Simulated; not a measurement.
# SrAl2H2: what changed settings do

Aim: change settings of a sound input for SrAl2H2 at random, sound and unsound, see how each run ends, and step back from each failure until it runs.

Method: DFT PBE, scalar-relativistic, plane waves, PAW for the reference; the trials change it, as their inputs show.

13 further runs of the same task are left out: 1 for a known fault of the program, 6 that didn't finish, 6 set aside as unsound or not needed.

### 1 The structure to begin with

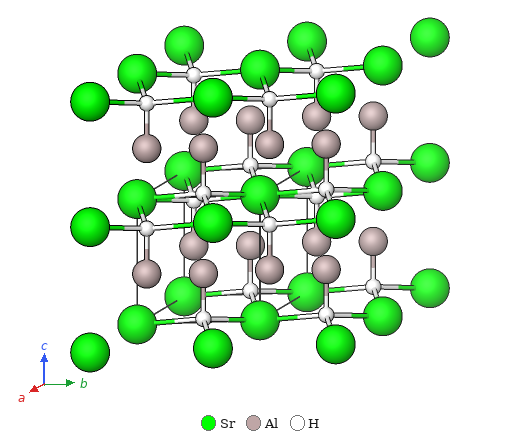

The starting structure, seen slightly off an axis (strontium green, aluminium light grey, hydrogen white). 2×2×2 cells are drawn. Atoms on the faces are drawn again on the opposite ones.

Coordinates:

```
CELL_PARAMETERS angstrom
4.52530 0.00000 0.00000
-2.26265 3.91902 0.00000
0.00000 0.00000 4.72140
ATOMIC_POSITIONS crystal
Sr 0.00000 0.00000 0.00000
Al 0.33333 0.66667 0.45890
Al 0.66667 0.33333 0.54110
H 0.33333 0.66667 0.09760
H 0.66667 0.33333 0.90240
```

The structure comes from the Crystallography Open Database; it is used as listed.

### 2 The reference input

input.yaml reads:

```yaml
crystal:
  lattice:
    - [4.525297939, 0.0, 0.0]
    - [-2.2626489695, 3.9190229748, 0.0]
    - [0.0, 0.0, 4.7214]
  atoms:
    - { symbol: Sr, position: [0.0, 0.0, 0.0] }
    - { symbol: Al, position: [0.3333333333, 0.6666666667, 0.4589] }
    - { symbol: Al, position: [0.6666666667, 0.3333333333, 0.5411] }
    - { symbol: H, position: [0.3333333333, 0.6666666667, 0.0976] }
    - { symbol: H, position: [0.6666666667, 0.3333333333, 0.9024] }
basis:
  ecutwfc: 420
kpoints:
  mp_grid: { grid: [6, 6, 4] }
hamiltonian:
  xc: pbe
scf:
  occupations: { method: gaussian, width: 0.1 }
output:
  forces: true
  stress: true
  eigenvalues: true
```

It was run beforehand and gave: -930.4938 eV/atom at zero smearing, pressure 0.27 GPa, largest force 0.124 eV/Å, no gap on the mesh, in 6 SCF cycles and 4 s.

Settings here are deliberately varied, not converged. Energies are extrapolated to zero smearing. Many trials also carry a cap on SCF cycles, which stays when other changes are undone.

### 3 Trial 1

Edit input.yaml of step 2 so:

```diff
@@ -14,3 +14,3 @@
 kpoints:
-  mp_grid: { grid: [6, 6, 4] }
+  mp_grid: { kspacing: 1.0 }
 hamiltonian:
@@ -19,2 +19,3 @@
   occupations: { method: gaussian, width: 0.1 }
+  n_extra_bands: 1
 output:
@@ -22,2 +23,2 @@
   stress: true
-  eigenvalues: true
+  eigenvalues: false
```

Command:

```console
$ dft run input.yaml --threads 1 --pin off --max-ram 1331MiB --backend cpu --events-out ev --progress --plain --runs-dir out
```

Output, cut to the lines that bear on the results:

```text
settings of this run that can trade accuracy for cost: output.eigenvalues: false. Do not mix this run's numbers with those of runs without the same settings; the input reference describes each key
Warning: RAYON_NUM_THREADS=1 ignored (pool sized by the plan → 1); use --threads N
scf.n_extra_bands = 1 over 9 filled bands (N_el = 18.0): the run solves 10 bands
[...]
Pseudopotentials: kind: paw
Pseudopotential: Sr, paw, valence charge 10, recommended cutoff 420 eV (normal), Sr.paw
Pseudopotential: Al, paw, valence charge 3, recommended cutoff 420 eV (normal), Al.paw
Pseudopotential: H, paw, valence charge 1, recommended cutoff 420 eV (normal), H.paw
Functional definition: PBE
[...]
Crystal: 5 atoms, lattice volume = 83.733 Å³
Basis set: ecut = 420 eV, 1629 PW (Γ), exchange–correlation on 64×64×64 points (8 copies of the dense FFT grid, shifted against one another)
Bands: 10, of which v1, the nominal top of the filled ones, is band 9 counted from 1 (8 counted from 0)
Symmetry: 12 space group operations
Space group: P-3m1 (ITA 164), of the structure as read, at distance tolerance 4.4e-5 Å
k-points: 4 of 8
[...]
SCF iter   1: F=—  HF=-4651.525941 eV  |F-HF|=—  |Δ(HF+E_count)|=         —  Δρ=4.49e-3  dr2=5.46e-2  ethr=1.77e-3  ⟨swp⟩=8.8  Hψ=348  notcnv=0
[...]
SCF iter   6: F=-4651.506942 eV  HF=-4651.506942 eV  |F-HF|=1.41e-9  |Δ(HF+E_count)|=   3.98e-8  Δρ=3.89e-6  dr2=1.59e-8  ethr=5.56e-10  ⟨swp⟩=5.0  Hψ=182  notcnv=0
[...]
SCF converged after 6 iterations
Free energy (F): -4651.506942 eV
[...]
E sigma→0 (E₀):  -4651.497301 eV
Entropy (-TS):   -0.019283 eV (-3.857 meV/atom)
Fermi energy:    6.249177 eV
[...]
--- Forces (eV/Å), atoms counted from 1 ---
  atom   1  Sr    -0.00000000     0.00000000     0.00000000
  atom   2  Al     0.00000000     0.00000000    -0.08429620
  atom   3  Al    -0.00000000    -0.00000000     0.08429620
  atom   4  H      0.00000000    -0.00000000    -0.07567885
  atom   5  H      0.00000000     0.00000000     0.07567885
[...]
--- Stress (GPa, compression-positive) ---
       -0.247487       0.000000       0.000000
       -0.000000      -0.247487      -0.000000
        0.000000      -0.000000       0.300642
  P = ⅓ Tr σ = -0.0648 GPa (-0.648 kbar)
settings of this run that can trade accuracy for cost: output.eigenvalues: false. Do not mix this run's numbers with those of runs without the same settings; the input reference describes each key
```

Run time: 2 s. Hardware: 1 thread of an x86-64 CPU, shared host; peak memory 0.3 GiB.

The run converges in 6 SCF iterations on 4 irreducible k-points: energy 194 meV per atom above the reference, pressure -0.06 GPa, largest force 0.084 eV/Å.

### 4 Trial 2

Edit input.yaml of step 2 so:

```diff
@@ -12,5 +12,5 @@
 basis:
-  ecutwfc: 420
+  ecutwfc: 660
 kpoints:
-  mp_grid: { grid: [6, 6, 4] }
+  mp_grid: { grid: [3, 3, 1] }
 hamiltonian:
@@ -18,3 +18,4 @@
 scf:
-  occupations: { method: gaussian, width: 0.1 }
+  occupations: { method: fermi_dirac, width: "100 K" }
+  max_iter: 40
 output:
```

Command:

```console
$ dft run input.yaml --threads 1 --pin off --max-ram 1331MiB --backend cpu --events-out ev --progress --plain --runs-dir out
```

Output, cut to the lines that bear on the results:

```text
[...]
SCF converged after 6 iterations
Free energy (F): -4650.541817 eV
[...]
E sigma→0 (E₀):  -4650.541817 eV
Fermi energy:    6.274292 eV
[...]
--- Forces (eV/Å), atoms counted from 1 ---
  atom   1  Sr     0.00000000     0.00000000     0.00000000
  atom   2  Al     0.00000000    -0.00000000    -0.93063647
  atom   3  Al     0.00000000     0.00000000     0.93063647
  atom   4  H      0.00000000     0.00000000     0.89672289
  atom   5  H      0.00000000    -0.00000000    -0.89672289
[...]
--- Stress (GPa, compression-positive) ---
       -0.455215       0.000000       0.000000
        0.000000      -0.455215      -0.000000
        0.000000      -0.000000       9.499762
  P = ⅓ Tr σ = 2.8631 GPa (28.631 kbar)
--- Band table (eV) ---
  k-point 0: bands = ["-29.3325", "-11.3785", "-11.3116", "-11.3116", "-2.2442", "2.3265", "3.1360", "5.9339", "5.9339", "6.8124", "9.2173", "9.2173", "10.2291"]
[...]
```

It took 2.4 s on 1 thread of an x86-64 CPU, shared host; peak memory 0.33 GiB.

The run converges in 6 SCF iterations on 3 irreducible k-points: energy 385 meV per atom above the reference, pressure 2.86 GPa, largest force 0.931 eV/Å, gap between the k-points 0.69 eV.

### 5 Trial 3

Edit input.yaml of step 2 so:

```diff
@@ -14,5 +14,6 @@
 kpoints:
-  mp_grid: { grid: [6, 6, 4] }
+  mp_grid: { grid: [1, 7, 4], shift: [0, 0, 0.5] }
 hamiltonian:
   xc: pbe
+  dispersion: none
 scf:
```

Command:

```console
$ dft run input.yaml --threads 1 --pin off --max-ram 1331MiB --backend cpu --events-out ev --progress --plain --runs-dir out
```

Output, cut to the lines that bear on the results:

```text
Warning: crystal.symmetry: narrowed to the stabiliser of the k-point mesh — unitary ops 12 → 4; excluded 8 operations that carry a point of the 1×7×4 mesh (shift [0, 0, 0.5]) off the mesh (the run samples exactly the mesh kpoints.mp_grid names, as under crystal.symmetry.detect: false, and [...]
Warning: RAYON_NUM_THREADS=1 ignored (pool sized by the plan → 1); use --threads N
[...]
Pseudopotentials: kind: paw
Pseudopotential: Sr, paw, valence charge 10, recommended cutoff 420 eV (normal), Sr.paw
Pseudopotential: Al, paw, valence charge 3, recommended cutoff 420 eV (normal), Al.paw
Pseudopotential: H, paw, valence charge 1, recommended cutoff 420 eV (normal), H.paw
Functional definition: PBE
[...]
Crystal: 5 atoms, lattice volume = 83.733 Å³
Basis set: ecut = 420 eV, 1629 PW (Γ), exchange–correlation on 64×64×64 points (8 copies of the dense FFT grid, shifted against one another)
Bands: 14, of which v1, the nominal top of the filled ones, is band 9 counted from 1 (8 counted from 0)
Symmetry: 4 space group operations
k-points: 14 of 28
[...]
SCF iter   7: F=-4650.336845 eV  HF=-4650.336845 eV  |F-HF|=2.70e-10  |Δ(HF+E_count)|=   2.12e-7  Δρ=5.10e-6  dr2=2.20e-8  ethr=5.56e-10  ⟨swp⟩=9.6  Hψ=1203  notcnv=0
[...]
SCF converged after 7 iterations
Free energy (F): -4650.336845 eV
[...]
E sigma→0 (E₀):  -4650.330173 eV
Entropy (-TS):   -0.013344 eV (-2.669 meV/atom)
Fermi energy:    6.496308 eV
[...]
--- Forces (eV/Å), atoms counted from 1 ---
  atom   1  Sr     0.00000000     0.00000000     0.00000000
  atom   2  Al     0.00000000    -0.03388233    -0.05261198
  atom   3  Al     0.00000000     0.03388233     0.05261198
  atom   4  H      0.00000000     0.28441984    -0.09767270
  atom   5  H      0.00000000    -0.28441984     0.09767270
[...]
--- Stress (GPa, compression-positive) ---
        7.732628       0.000000       0.000000
        0.000000      -0.961924       0.018617
        0.000000       0.018621      -1.961491
  P = ⅓ Tr σ = 1.6031 GPa (16.031 kbar)
--- Band table (eV; the first three rows and the last of 14) ---
  k-point 0: bands = ["-29.2151", "-11.3096", "-11.2129", "-11.1550", "-2.1994", "1.8201", "3.3724", "5.9602", "5.9732", "7.0310", "8.6292", "8.6632", "10.1652", "10.3836"]
[...]
```

It took 3.4 s on 1 thread of an x86-64 CPU, shared host; peak memory 0.32 GiB.

The run converges in 7 SCF iterations on 14 irreducible k-points: pressure 1.60 GPa, largest force 0.301 eV/Å, no gap on the mesh. It warns that the mesh lowers the symmetry.

### 6 Trial 4

Edit input.yaml of step 2 so:

```diff
@@ -6,3 +6,3 @@
   atoms:
-    - { symbol: Sr, position: [0.0, 0.0, 0.0] }
+    - { symbol: Sr, position: [0.0, 0.0, 0.0], spin: -2.0 }
     - { symbol: Al, position: [0.3333333333, 0.6666666667, 0.4589] }
@@ -14,3 +14,3 @@
 kpoints:
-  mp_grid: { grid: [6, 6, 4] }
+  mp_grid: { kspacing: 1.5 }
 hamiltonian:
@@ -19,2 +19,3 @@
   occupations: { method: gaussian, width: 0.1 }
+  lower_state_search: "off"
 output:
@@ -23 +24,4 @@
   eigenvalues: true
+  populations: true
+magnetization:
+  spin_polarized: true
```

Command:

```console
$ dft run input.yaml --threads 1 --pin off --max-ram 1331MiB --backend cpu --events-out ev --progress --plain --runs-dir out
```

Output, cut to the lines that bear on the results:

```text
Warning: RAYON_NUM_THREADS=1 ignored (pool sized by the plan → 1); use --threads N
[...]
Pseudopotentials: kind: paw
Pseudopotential: Sr, paw, valence charge 10, recommended cutoff 420 eV (normal), Sr.paw
Pseudopotential: Al, paw, valence charge 3, recommended cutoff 420 eV (normal), Al.paw
Pseudopotential: H, paw, valence charge 1, recommended cutoff 420 eV (normal), H.paw
Functional definition: PBE
[...]
Crystal: 5 atoms, lattice volume = 83.733 Å³
Basis set: ecut = 420 eV, 1629 PW (Γ), exchange–correlation on 64×64×64 points (8 copies of the dense FFT grid, shifted against one another)
Bands: 15, of which v1, the nominal top of the filled ones, is band 9 counted from 1 (8 counted from 0)
Symmetry: 12 space group operations
Space group: P-3m1 (ITA 164), of the structure as read, at distance tolerance 4.4e-5 Å
Magnetic group: BNS 164.85 (UNI 1315), of the structure as read, at distance tolerance 4.4e-5 Å
k-points: 2 of 4
[...]
Starting moments: Σ|m| = 2 μB on 1 of 5 sites
[...]
WARN: the starting moments were not kept: the SCF closed with an absolute magnetisation of 1.0e-5 μB, where they sum to 2 μB in size (1 site). That is at most 0.1 of that sum. Measured as dr2_m measures the in/out step, that magnetisation stands 4.8e-12 eV from none, at or under the [...]
Free energy (F): -4649.813265 eV
[...]
E sigma→0 (E₀):  -4649.810164 eV
Entropy (-TS):   -0.006203 eV (-1.241 meV/atom)
Fermi energy:    6.107542 eV
[...]
--- Forces (eV/Å), atoms counted from 1 ---
  atom   1  Sr     0.00000000     0.00000000     0.00000000
  atom   2  Al    -0.00000000    -0.00000000    -1.26990336
  atom   3  Al     0.00000000     0.00000000     1.26990336
  atom   4  H      0.00000000     0.00000000     0.74669080
  atom   5  H     -0.00000000    -0.00000000    -0.74669080
[...]
--- Stress (GPa, compression-positive) ---
        2.414345       0.000000       0.000000
        0.000000       2.414345      -0.000000
       -0.000000      -0.000000       6.620360
  P = ⅓ Tr σ = 3.8163 GPa (38.163 kbar)
--- Band table (eV) ---
  k-point 0 ↑: bands = ["-29.3444", "-11.4207", "-11.3062", "-11.3062", "-2.1884", "2.4766", "3.2012", "5.9580", "5.9580", "6.8196", "9.2239", "9.2239", "10.2273", "10.2273", "10.3439"]
[...]
--- Löwdin populations: 5 sites ---
  site symbol       q [e]    m [muB]
     0     Sr      8.2557     0.0000
     1     Al      3.2618    -0.0000
     2     Al      3.2618    -0.0000
     3      H      1.4562     0.0000
     4      H      1.4562     0.0000
  spilling = 0.017129 (of n_electrons = 18.000000)
```

Run time: 3.7 s. Hardware: 1 thread of an x86-64 CPU, shared host; peak memory 0.3 GiB.

The run converges in 14 SCF iterations on 2 irreducible k-points: energy 532 meV per atom above the reference, pressure 3.82 GPa, largest force 1.270 eV/Å, gap between the k-points 0.31 eV, cell moment 0.00 μB. It warns that the starting moments were lost.

(Continued in part 2 of 2.)
